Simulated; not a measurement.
# Atoms in Li₂VO₂F

Li₂VO₂F, monoclinic, space group C2/c (No. 15), with a = 15.341 Å, b = 2.781 Å, c = 4.805 Å and β = 108.2°. Cell and atoms were relaxed with PBEsol.

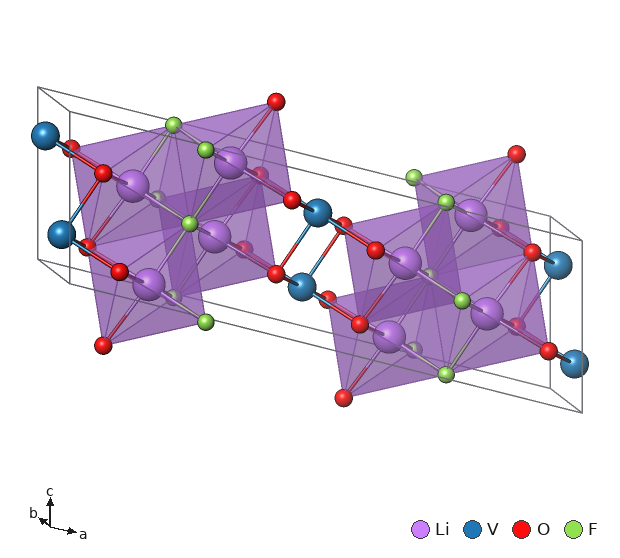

The Li atoms sit inside the shaded polyhedra. Thin lines mark the conventional cell. Atoms beyond the cell are drawn where they complete the neighbours of those inside.

Around each Li lie three O and three F, at the corners of an octahedron, 1.98–2.07 Å away. Around each V lie six O, at the corners of an octahedron, 1.99–2.00 Å away. The VO₆ octahedra share edges with one another. Each O is bound to three Li and three V. Each F is bound to six Li. Taken together, the bonds run through the whole crystal in three dimensions.

With 4 formula units in a cell of 194.7 Å³ the density is 3.95 g/cm³. The run says nothing on whether this crystal structure is the stable one.

Run time: 7.2 min on 4 threads of Intel Xeon Platinum 8259CL at 2.50GHz (Skylake/Cascade Lake), shared host (cell relaxation, PBEsol, spin-polarised, Li2VO2F, 12 atoms, k-mesh 9×9×6, cutoff 420 eV).
